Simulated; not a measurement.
# ThSO: band edges against volume

Aim: follow the gap, extrema and masses of ThSO with volume.

Calculated with an electronic-structure code; DFT PBEsol, scalar-relativistic, plane waves, PAW.

## 1. The structure

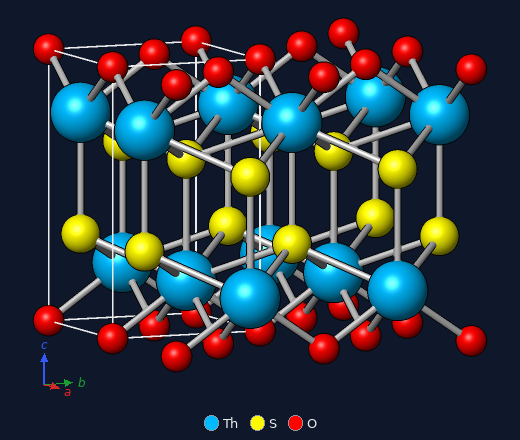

The starting structure, seen slightly off an axis (thorium blue, sulfur yellow, oxygen red). 2×2×1 cells are drawn. Some periodic images of atoms are drawn too.

## 2. Run at the given cell

The cell keeps its given size, so that the results do not carry the functional's error in volume. The ions relax in it.

input.yaml

```yaml
crystal:
  lattice:
    - [3.963, 0.0, 0.0]
    - [0.0, 3.963, 0.0]
    - [0.0, 0.0, 6.746]
  atoms:
    - { symbol: Th, position: [0.0, 0.5, 0.2] }
    - { symbol: Th, position: [0.5, 0.0, 0.8] }
    - { symbol: S, position: [0.0, 0.5, 0.647] }
    - { symbol: S, position: [0.5, 0.0, 0.353] }
    - { symbol: O, position: [0.0, 0.0, 0.0] }
    - { symbol: O, position: [0.5, 0.5, 0.0] }
kpoints:
  mp_grid: { grid: [8, 8, 4] }
hamiltonian:
  xc: pbesol
scf:
  occupations: { method: gaussian, width: 0.02 }
output:
  forces: true
  stress: true
  eigenvalues: true
  populations: true
  write_density: true
  write_potential: true
  elf: true
  volumetric_format: npy
relax:
  adjacent_minimum: "off"
  f_tol: 0.001
  max_steps: 60
```

Command:

```sh
> dft run input.yaml --threads 4 --pin off --max-ram 9216MiB --backend cpu --events-out ev --progress --plain --runs-dir out
```

Numbers of over 12 decimals in the logs are rounded to 6 here.

Output:

```text
Warning: output.stress: scf.convergence.dr2_threshold = 1e-9 eV (the default of a walk held to its f_tol) is looser than the 6e-10 eV advised for a printed stress (1e-10 eV for each atom of the cell: 6). What an SCF threshold leaves in a stress goes as its square root, and in the free energy as the threshold itself, and one threshold admits the most on a small cell: [figures from the program's tests cut] Every solve  [...]
Th: projections on atomic orbitals take those of the free atom [Xe 4f14 5d10] 5f0 6s2 6p6 6d2 7s2, of charge +0.00 (hamiltonian.pseudopotentials.projection_atoms); the dataset's partial waves leave at most 9.8e-5 of an orbital's norm unspanned inside its sphere
Engine: dft, aarch64-unknown-linux-gnu
Pseudopotentials: kind: paw
Pseudopotential: Th, paw, valence charge 12, recommended cutoff 420 eV (normal), Th.paw
Pseudopotential: S, paw, valence charge 6, recommended cutoff 420 eV (normal), S.paw
Pseudopotential: O, paw, valence charge 6, recommended cutoff 420 eV (normal), O.paw
Functional definition: PBEsol
  exchange = pbesol_x
  correlation = pbesol_c
Crystal: 6 atoms, lattice volume = 105.948 Å³
Basis set: ecut = 420 eV, 2079 PW (Γ), exchange–correlation on 54×54×96 points (8 copies of the dense FFT grid, shifted against one another)
Bands: 30, of which v1, the nominal top of the filled ones, is band 24 counted from 1 (23 counted from 0)
Symmetry: 16 space group operations
Space group: P4/nmm (ITA 129), of the structure as read, at distance tolerance 4.7e-5 Å
k-points: 45 of 256
Non-local potential: Th, projectors of the file, l = 0: 3, l = 1: 2, l = 2: 2, l = 3: 3
Non-local potential: S, projectors of the file, l = 0: 2, l = 1: 2, l = 2: 2
Non-local potential: O, projectors of the file, l = 0: 2, l = 1: 2, l = 2: 1
PAW form: soft (Blöchl's): semilocal exchange-correlation on the pseudo side does not see the compensation charge
PAW frozen core: Th, regenerated for the run's functional, and the local potential with it (the file was generated under x = pbe(κ = 0.804, μ = 0.219515), c = pbe(β = 0.066725))
PAW frozen core: S, regenerated for the run's functional, and the local potential with it (the file was generated under x = pbe(κ = 0.804, μ = 0.219515), c = pbe(β = 0.066725))
PAW frozen core: O, regenerated for the run's functional, and the local potential with it (the file was generated under x = pbe(κ = 0.804, μ = 0.219515), c = pbe(β = 0.066725))
PAW one-centre angular grid: Th, 590 points (default); XC on 64 Gauss nodes
PAW one-centre angular grid: S, 110 points (default); XC on 64 Gauss nodes
PAW one-centre angular grid: O, 110 points (default); XC on 64 Gauss nodes
Initial density: superposition of atomic densities (neutral atoms: chi_scale 0, normalization atom), corrected by the library's trained network
Initial wavefunctions: pseudopotential atomic-orbital guess
Functional: x = pbesol(κ = 0.804, μ = 0.123457), c = pbesol(β = 0.046)
SCF iter   1: F=—  HF=-29017.265290 eV  |F-HF|=—  |Δ(HF+E_count)|=         —  Δρ=1.17e-2  dr2=1.31e-1  ethr=1.77e-3  ⟨swp⟩=6.2  Hψ=6323  notcnv=0
preconditioner: auto → Resta (q_TF=auto, 2.391 Å⁻¹)  ε∞=5.2  [insulator: Δε(μ)=0.737 eV  Ē_g=11.741 eV  σ=0.020 eV  W_gap=1.00  n_scr=20 (ndim 8)  ℏωp=23.9 eV  f_vac=0.000  D(μ)=0.00/eV (n_scr^D=0)  ε∞_Penn≈5.2]
SCF iter   2: F=—  HF=-29017.242844 eV  |F-HF|=—  |Δ(HF+E_count)|=   2.24e-2  Δρ=4.21e-3  dr2=1.54e-2  ethr=2.74e-4  ⟨swp⟩=3.1  Hψ=3121  notcnv=0  defer=62
SCF iter   3: F=—  HF=-29017.241628 eV  |F-HF|=—  |Δ(HF+E_count)|=   1.22e-3  Δρ=1.89e-3  dr2=2.24e-3  ethr=3.21e-5  ⟨swp⟩=2.3  Hψ=2085  notcnv=0  defer=62
SCF iter   4: F=—  HF=-29017.242227 eV  |F-HF|=—  |Δ(HF+E_count)|=   5.99e-4  Δρ=6.61e-4  dr2=3.16e-4  ethr=4.67e-6  ⟨swp⟩=3.1  Hψ=2534  notcnv=0  defer=62
SCF iter   5: F=—  HF=-29017.242331 eV  |F-HF|=—  |Δ(HF+E_count)|=   1.03e-4  Δρ=1.04e-4  dr2=9.74e-6  ethr=6.59e-7  ⟨swp⟩=2.0  Hψ=1918  notcnv=0  defer=62
SCF iter   6: F=—  HF=-29017.242336 eV  |F-HF|=—  |Δ(HF+E_count)|=   5.52e-6  Δρ=1.25e-5  dr2=1.95e-7  ethr=2.03e-8  ⟨swp⟩=2.6  Hψ=2388  notcnv=0  defer=62
SCF iter   7: F=-29017.242336 eV  HF=-29017.242336 eV  |F-HF|=1.86e-9  |Δ(HF+E_count)|=   9.16e-8  Δρ=2.40e-6  dr2=7.67e-9  ethr=2.08e-10  ⟨swp⟩=15.6  Hψ=10543  notcnv=0
SCF 1 converged in 7 iterations: F = -29017.242336 eV  dr2 = 7.67e-9
  greatest PAW one-centre occupation: 0.980 electrons in one spin orbital (limit 2), on the Th atom at site 1 (counted from 0), in its partial waves of l = 0
relax step   1: F+E_penalty+E_count = -29017.24233613 eV  Δ(F+E_penalty+E_count) = +0.000e0 eV  max|allowed force component| = 4.706e-1 eV/Å  Δτ_max = 0.0000 Å  (7 SCF iters, dr2 threshold 1.00e-7 eV, accepted)
Initial density: handed on by an earlier stage of this run
Initial wavefunctions: those handed on with the density
iter 1 solved again at ethr=9.96e-5 eV; its pass at ethr=3.10e-3 eV (dr2=4.78e-2 eV) is discarded
SCF iter   1: F=—  HF=-29017.140002 eV  |F-HF|=—  |Δ(HF+E_count)|=         —  Δρ=6.73e-3  dr2=4.85e-2  ethr=9.96e-5  ⟨swp⟩=2.4  Hψ=5757  notcnv=0  defer=65
preconditioner: auto → Resta (q_TF=auto, 2.391 Å⁻¹)  ε∞=5.1  [insulator: Δε(μ)=0.842 eV  Ē_g=11.880 eV  σ=0.020 eV  W_gap=1.00  n_scr=20 (ndim 8)  ℏωp=23.9 eV  f_vac=0.000  D(μ)=0.00/eV (n_scr^D=0)  ε∞_Penn≈5.1]
SCF iter   2: F=—  HF=-29017.131119 eV  |F-HF|=—  |Δ(HF+E_count)|=   8.88e-3  Δρ=3.80e-3  dr2=1.52e-2  ethr=9.96e-5  ⟨swp⟩=2.2  Hψ=1555  notcnv=0  defer=65
SCF iter   3: F=—  HF=-29017.127932 eV  |F-HF|=—  |Δ(HF+E_count)|=   3.19e-3  Δρ=1.12e-3  dr2=1.17e-3  ethr=3.17e-5  ⟨swp⟩=3.5  Hψ=2304  notcnv=0  defer=65
SCF iter   4: F=—  HF=-29017.127710 eV  |F-HF|=—  |Δ(HF+E_count)|=   2.22e-4  Δρ=3.41e-4  dr2=9.66e-5  ethr=2.44e-6  ⟨swp⟩=2.0  Hψ=2301  notcnv=0  defer=66
SCF iter   5: F=-29017.127706 eV  HF=-29017.127706 eV  |F-HF|=7.86e-7  |Δ(HF+E_count)|=   3.29e-6  Δρ=9.74e-5  dr2=1.00e-5  ethr=2.88e-8  ⟨swp⟩=18.8  Hψ=14704  notcnv=0
SCF 2 converged in 5 iterations: F = -29017.127706 eV  dr2 = 1.00e-5
relax step   2: F+E_penalty+E_count = -29017.12770562 eV  Δ(F+E_penalty+E_count) = +1.146e-1 eV  max|allowed force component| = 1.043e0 eV/Å  Δτ_max = 0.1677 Å  (5 SCF iters, dr2 threshold 1.38e-5 eV, rejected (line search))
SCF iter   1: F=—  HF=-29017.275469 eV  |F-HF|=—  |Δ(HF+E_count)|=         —  Δρ=4.72e-3  dr2=2.04e-2  ethr=4.42e-4  ⟨swp⟩=5.7  Hψ=4106  notcnv=0  defer=63
preconditioner: auto → Resta (q_TF=auto, 2.391 Å⁻¹)  ε∞=5.1  [insulator: Δε(μ)=0.994 eV  Ē_g=11.873 eV  σ=0.020 eV  W_gap=1.00  n_scr=20 (ndim 8)  ℏωp=23.9 eV  f_vac=0.000  D(μ)=0.00/eV (n_scr^D=0)  ε∞_Penn≈5.1]
SCF iter   2: F=—  HF=-29017.272055 eV  |F-HF|=—  |Δ(HF+E_count)|=   3.41e-3  Δρ=2.61e-3  dr2=6.38e-3  ethr=4.25e-5  ⟨swp⟩=2.8  Hψ=2317  notcnv=0  defer=64
SCF iter   3: F=—  HF=-29017.271040 eV  |F-HF|=—  |Δ(HF+E_count)|=   1.01e-3  Δρ=1.11e-3  dr2=1.10e-3  ethr=1.33e-5  ⟨swp⟩=2.6  Hψ=2056  notcnv=0  defer=64
SCF iter   4: F=—  HF=-29017.270820 eV  |F-HF|=—  |Δ(HF+E_count)|=   2.19e-4  Δρ=2.45e-4  dr2=4.72e-5  ethr=2.29e-6  ⟨swp⟩=2.0  Hψ=2231  notcnv=0  defer=64
SCF iter   5: F=—  HF=-29017.270777 eV  |F-HF|=—  |Δ(HF+E_count)|=   4.36e-5  Δρ=6.56e-5  dr2=3.20e-6  ethr=9.83e-8  ⟨swp⟩=2.0  Hψ=1773  notcnv=0  defer=64
SCF iter   6: F=—  HF=-29017.270778 eV  |F-HF|=—  |Δ(HF+E_count)|=   1.19e-6  Δρ=1.30e-5  dr2=1.66e-7  ethr=6.67e-9  ⟨swp⟩=2.9  Hψ=2388  notcnv=0  defer=64
SCF iter   7: F=-29017.270778 eV  HF=-29017.270778 eV  |F-HF|=3.49e-10  |Δ(HF+E_count)|=   5.05e-8  Δρ=2.03e-6  dr2=6.53e-9  ethr=2.08e-10  ⟨swp⟩=16.4  Hψ=10532  notcnv=0
SCF 3 converged in 7 iterations: F = -29017.270778 eV  dr2 = 6.53e-9
relax step   3: F+E_penalty+E_count = -29017.27077797 eV  Δ(F+E_penalty+E_count) = -2.844e-2 eV  max|allowed force component| = 1.869e-2 eV/Å  Δτ_max = 0.0583 Å  (7 SCF iters, dr2 threshold 1.00e-7 eV, accepted)
[...]
relax step   4: F+E_penalty+E_count = -29017.27081364 eV  Δ(F+E_penalty+E_count) = -3.566e-5 eV  max|allowed force component| = 2.578e-3 eV/Å  Δτ_max = 0.0017 Å  (4 SCF iters, dr2 threshold 2.18e-8 eV, accepted)
SCF iter   1: F=—  HF=-29017.270854 eV  |F-HF|=—  |Δ(HF+E_count)|=         —  Δρ=1.62e-5  dr2=3.87e-7  ethr=7.80e-10  ⟨swp⟩=3.5  Hψ=3754  notcnv=0
preconditioner: auto → Resta (q_TF=auto, 2.391 Å⁻¹)  ε∞=5.1  [insulator: Δε(μ)=0.983 eV  Ē_g=11.850 eV  σ=0.020 eV  W_gap=1.00  n_scr=20 (ndim 8)  ℏωp=23.9 eV  f_vac=0.000  D(μ)=0.00/eV (n_scr^D=0)  ε∞_Penn≈5.1]
SCF iter   2: F=—  HF=-29017.270814 eV  |F-HF|=—  |Δ(HF+E_count)|=   3.97e-5  Δρ=7.25e-6  dr2=4.76e-8  ethr=7.80e-10  ⟨swp⟩=2.0  Hψ=2204  notcnv=0
SCF iter   3: F=—  HF=-29017.270814 eV  |F-HF|=—  |Δ(HF+E_count)|=   7.14e-9  Δρ=3.88e-6  dr2=1.26e-8  ethr=9.91e-11  ⟨swp⟩=2.0  Hψ=2102  notcnv=0
SCF iter   4: F=-29017.270814 eV  HF=-29017.270814 eV  |F-HF|=5.09e-11  |Δ(HF+E_count)|=   1.49e-9  Δρ=9.32e-7  dr2=8.14e-10  ethr=2.08e-12  ⟨swp⟩=7.9  Hψ=9025  notcnv=0
SCF 5 converged in 4 iterations: F = -29017.270814 eV  dr2 = 8.14e-10
relax step   5: F+E_penalty+E_count = -29017.27081393 eV  Δ(F+E_penalty+E_count) = -2.921e-7 eV  max|allowed force component| = 7.097e-4 eV/Å  Δτ_max = 0.0001 Å  (4 SCF iters, accepted)
SCF converged after 4 iterations
Free energy (F): -29017.270814 eV
Harris-Foulkes:  -29017.270814 eV  (|F-HF|=5.09e-11)
Internal energy: -29017.270814 eV  (E = F + TS)
E sigma→0 (E₀):  -29017.270814 eV
Fermi energy:    12.750924 eV
--- Per-component energies (eV) ---
  E_band       = 50.948591
  E_kinetic    = 1020.672861
  E_local      = -1735.952603  (includes V_loc(G=0)·N_el)
  E_nonlocal   = 471.391359
  E_hartree    = 597.330145
  E_xc         = -1115.362061
  E_vxc        = -724.198371  (∫ρ·V_xc dr)
  E_paw        = -25219.776295  (= ΣΔE_a)
  E_vpaw       = -175.629211  (= ΣTr[D̂ρ^β])
  E_aug_tail   = 0.004861  (compensation charges beyond the density's cutoff)
  E_ewald      = -3036.048212
  E_core_change = 0.469132  (= ΣΔE_core)
  E_smearing   = -0.000000  (= −TS)
  E_closure    = 0.000000  (closes the sum)
  Σ components = -29017.270814   (vs F -29017.270814, Δ=0.00e0)
--- Forces (eV/Å), atoms counted from 1 ---
  atom   1  Th     0.00000000     0.00000000    -0.00070975
  atom   2  Th     0.00000000     0.00000000     0.00070975
  atom   3  S      0.00000000     0.00000000     0.00013492
  atom   4  S      0.00000000     0.00000000    -0.00013492
  atom   5  O      0.00000000     0.00000000     0.00000000
  atom   6  O      0.00000000     0.00000000     0.00000000
  max |Σ_I F_I| component: 1.36e-19 eV/Å
--- Stress (GPa, compression-positive) ---
       -3.003328       0.000000       0.000000
        0.000000      -3.003328       0.000000
        0.000000       0.000000      -2.831703
  P = ⅓ Tr σ = -2.9461 GPa (-29.461 kbar)
--- Band table (eV; the first three rows and the last of 45) ---
  k-point 0: bands = [... 20 lower, 10.3778, 12.2371, 12.2595, 12.2595, 13.2421, 14.6651, 15.2484, 15.4777, ... 2 higher]
  k-point 1: bands = [... 20 lower, 10.6284, 11.7078, 12.0423, 12.0423, 13.4506, 14.4648, 15.2666, 15.5468, ... 2 higher]
  k-point 2: bands = [... 20 lower, 10.9599, 10.9789, 11.7271, 11.7271, 13.9119, 14.0092, 15.2915, 15.5503, ... 2 higher]
  k-point 44: bands = [... 20 lower, 11.1608, 11.1608, 11.2724, 11.2724, 15.3089, 15.3089, 15.4039, 15.4039, ... 2 higher]
--- Relaxed structure (5 steps of the walk, 4 accepted, 0 SCFs on fresh bases) ---
  F+E_penalty+E_count = -29017.27081393 eV   max|allowed force component| = 7.097e-4 eV/Å
  atoms:
    - { symbol: Th, position: [0, 0.5, 0.199094] }
    - { symbol: Th, position: [0.5, 0, 0.800906] }
    - { symbol: S, position: [0, 0.5, 0.638596] }
    - { symbol: S, position: [0.5, 0, 0.361404] }
    - { symbol: O, position: [0, 0, 1.7143230318972298e-19] }
    - { symbol: O, position: [0.5, 0.5, 1.7143230318972298e-19] }
--- Löwdin populations: 6 sites ---
  site symbol       q [e]
     0     Th     11.2180
     1     Th     11.2180
     2      S      6.2658
     3      S      6.2658
     4      O      6.4484
     5      O      6.4484
  spilling = 0.002825 (of n_electrons = 48.000000)
```

It took 15 s on 4 threads of Arm Neoverse V1, shared host; peak memory 0.51 GiB; 57 s of CPU time.

Step by step:

| step | energy less that of the first step (eV) | largest force component (eV/Å) |
| --- | --- | --- |
| 1 | 0.0000 | 0.4706 |
| 2 | 0.1146 | 1.0433 |
| 3 | -0.0284 | 0.0187 |
| 4 | -0.0285 | 0.0026 |
| 5 | -0.0285 | 0.0007 |

Relaxation step 2 was tried and not accepted.

Forces are held to the 16 operations that the run works with; a distortion that breaks them can't arise in this run.

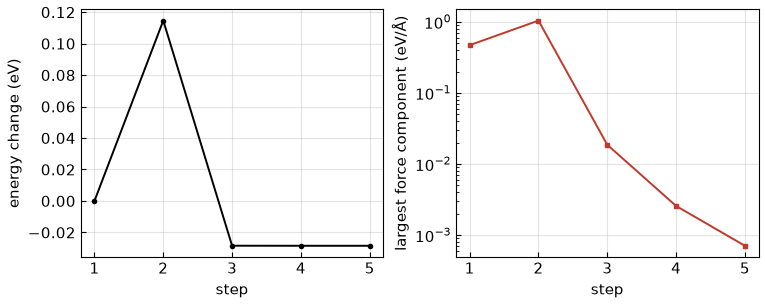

Energy and largest force along the relaxation.

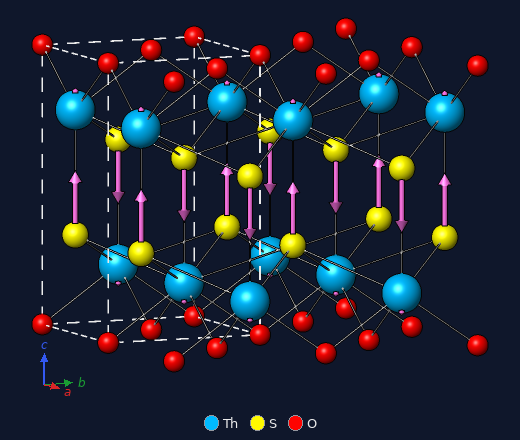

Displacements in the relaxation, exaggerated; the longest in the cell stands for 0.06 Å. 2×2×1 cells are drawn. Some periodic images of atoms are drawn too.

The atoms that moved most (Å):

| atom | dx | dy | dz | length |
| --- | --- | --- | --- | --- |
| S4 | 0.000 | 0.000 | 0.057 | 0.057 |
| S3 | 0.000 | 0.000 | -0.057 | 0.057 |
| Th2 | 0.000 | 0.000 | 0.006 | 0.006 |
| Th1 | 0.000 | 0.000 | -0.006 | 0.006 |

Final coordinates:

```xyz
6
Lattice="3.9630 0.0000 0.0000 0.0000 3.9630 0.0000 0.0000 0.0000 6.7460" Properties=species:S:1:pos:R:3 pbc="T T T"
Th    0.0000    1.9815    1.3431
Th    1.9815    0.0000    5.4029
S     0.0000    1.9815    4.3080
S     1.9815    0.0000    2.4380
O     0.0000    0.0000    0.0000
O     1.9815    1.9815    0.0000
```

Numbers from this step:

* free energy: -29017.2708 eV
* pressure: -2.946 GPa
* energy per atom: -4836.2118 eV
* volume per atom: 17.66 Å³/atom
* VBM k: 0, 0, 0
* CBM k: 0, 0, 0
* gap on the ground-state mesh: 0.9826 eV
* direct gap on the ground-state mesh: 0.9826 eV

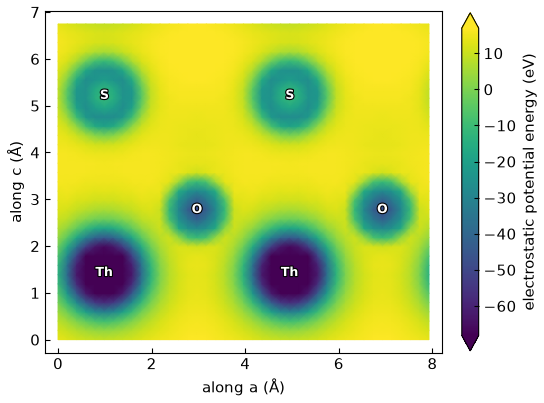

Electrostatic potential energy in the ac plane at fractional y = 0.000, with atoms of Th and S and O within 0.2 Å of it. With pseudopotentials it is smooth inside the atoms' cores, unlike the true potential. The map starts off the cell's origin, so that atoms lie inside it.

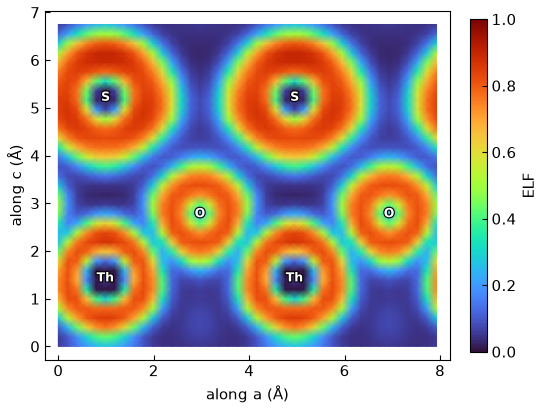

ELF in the ac plane at fractional y = 0.000, with atoms of Th and S and O within 0.2 Å of it. It is the smooth field of the valence electrons, not physical close to the nuclei. The map starts off the cell's origin, so that atoms lie inside it.

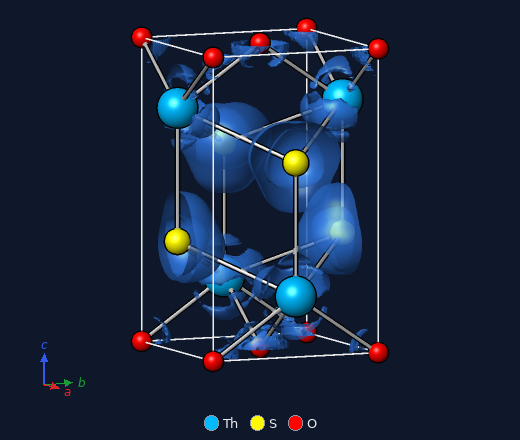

Surface of ELF = 0.82.

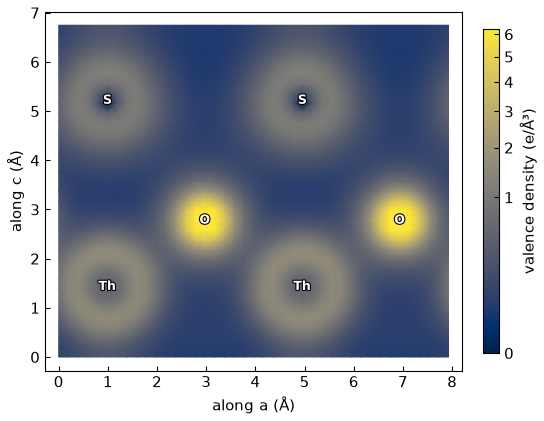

Valence density in the ac plane at fractional y = 0.000, with atoms of Th and S and O within 0.2 Å of it. It is the smooth field of the valence electrons, not physical close to the nuclei. The map starts off the cell's origin, so that atoms lie inside it. The colour scale is stretched toward low values.

[end of part 1 of 4]

[Launcher and loader lines and one remark on files are left out of these logs.]

[Logs are printed without paths, hosts, clocks, repeated set-up lines and the standing remarks that a program may print on its own settings, such as how far it seeks lower states.]

[Hosts, paths, dates, database ids (printed as entryN), source tags and the programs' standing remarks are cut or masked in the printed files.]
